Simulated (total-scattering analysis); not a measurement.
# G(r) of glassy 29SiO₂–50Al₂O₃–21Er₂O₃ (mol %)

602 atoms of glassy 29SiO₂–50Al₂O₃–21Er₂O₃ (mol %) at 300 K were simulated by classical molecular dynamics, Morse and Coulomb pair potential with partial charges (Pedone, Malavasi, Menziani, Cormack and Segre, J. Phys. Chem. B 110, 11780 (2006)). The density is 5.79 g/cm³, the mean pressure 14.9 GPa. All curves are averages over 8.0 ps. How it was made: 602 atoms placed at random at 4.13 g/cm³, melted at 4000 K for 8 ps, cooled at 150 K/ps. So fast a quench leaves no time for crystals.

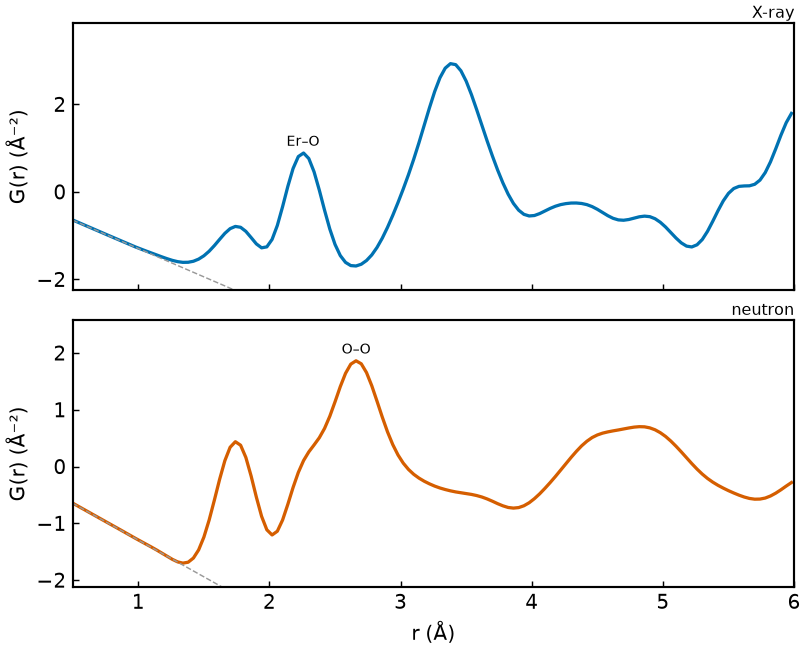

In the X-ray curve the peak at 2.26 Å comes mainly from Er–O pairs. In the neutron curve the peak at 2.66 Å comes mainly from O–O pairs. X-rays bring out Er–Er (18 % of their weight at Q = 0, 2 % for neutrons), neutrons O–O (44 % against 10 %). The dashed line is −4πρ₀r, with 0.1030 atoms per Å³; G(r) runs along it at small r, where there are no pairs. The curves include the broadening of a measurement up to Q = 20 Å⁻¹ with a Lorch window.

Measured cost: 76 s on 1 thread of Arm Neoverse V1, shared host (LAMMPS, dynamics of 23946 steps in all, Er58Al136Si39O369, 602 atoms).
